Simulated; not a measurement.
# How the atoms sit in PdSb

PdSb, hexagonal, space group P6₃/mmc (No. 194); a = 4.057 Å and c = 5.528 Å. Cell and atoms were relaxed with LDA.

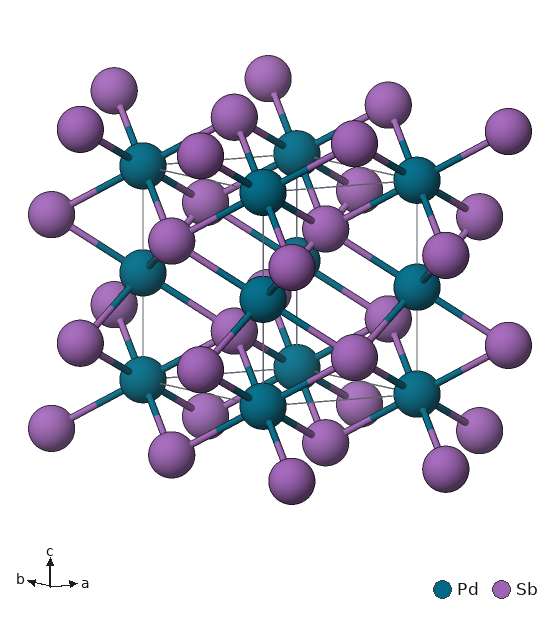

Thin lines mark the conventional cell. Atoms beyond the cell are drawn where they complete the neighbours of those inside.

Each Pd has six Sb neighbours, 2.72 Å away, at the corners of a distorted octahedron. The PdSb₆ octahedra share faces, edges and corners with one another. Each Sb is bound to six Pd. The bonds link all atoms into one three-dimensional net.

With 2 formula units in a cell of 78.8 Å³ the density is 9.61 g/cm³. The structure is taken as given: this run doesn't tell whether it is the form that the compound takes at room conditions.

Measured cost: 41 s on 1 thread of Arm Neoverse V1, shared host (cell relaxation, LDA, SbPd, 4 atoms, k-mesh 11×11×7, cutoff 420 eV).
